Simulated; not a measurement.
# BN: Seebeck coefficient of holes and electrons

BN, hexagonal, space group P6₃/mmc (No. 194); a = 2.498 Å and c = 6.636 Å. Bands from the unnamed code (PBEsol, 30 × 30 × 10 k-points) were interpolated to a fine mesh. The Boltzmann equation is solved for rigid bands with a constant relaxation time τ. The cell is the measured one.

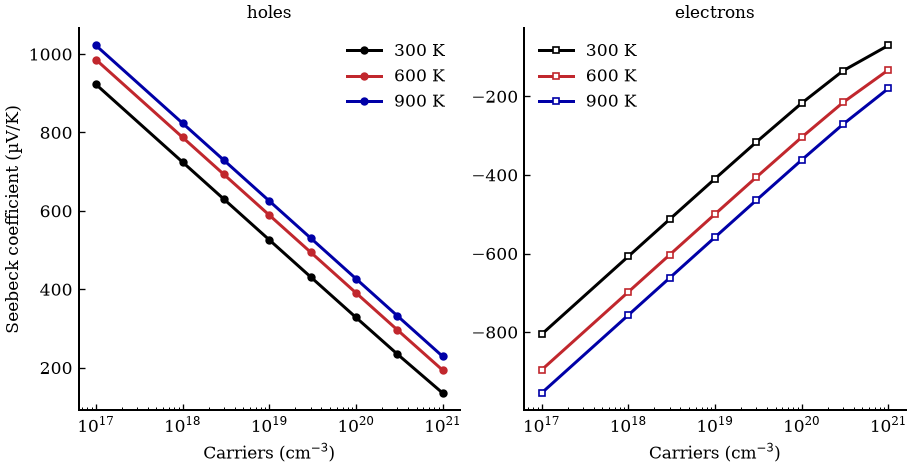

## Exercises

1. Which carriers give the larger |S| at 300 K and 10²⁰ cm⁻³?
2. What is S of holes at 10¹⁹ cm⁻³ and 300 K?
3. What does heating to 900 K do to it?
4. Why does |S| fall with doping?

## Answers

1. Holes: 328 µV/K against 217 µV/K.
2. About 526 µV/K.
3. |S| rises to 625 µV/K.
4. More carriers bring the Fermi level closer to the band of the holes or into it, so that each carries less energy relative to the Fermi level.

Values given without a source come from calculations.

Measured cost of this study's runs, whether or not they are used above (unnamed code, PBEsol, BN, 4 atoms, cutoff 420 eV), all on 4 threads of Intel Xeon Platinum 8259CL at 2.50GHz (Skylake/Cascade Lake), shared host:

| run | k-mesh | dense mesh | runs | wall time |
| --- | --- | --- | --- | --- |
| SCF | 9×9×4 | – | 1 | 0.59 s |
| SCF | 12×12×4 | – | 1 | 0.84 s |
| SCF, dense-mesh levels and bands, from a saved state | 12×12×4 | 30×30×10 | 1 | 3.5 s |
| SCF and states at listed k-points, from a saved state | 12×12×4 | – | 3 | 0.89 to 2.4 s each |
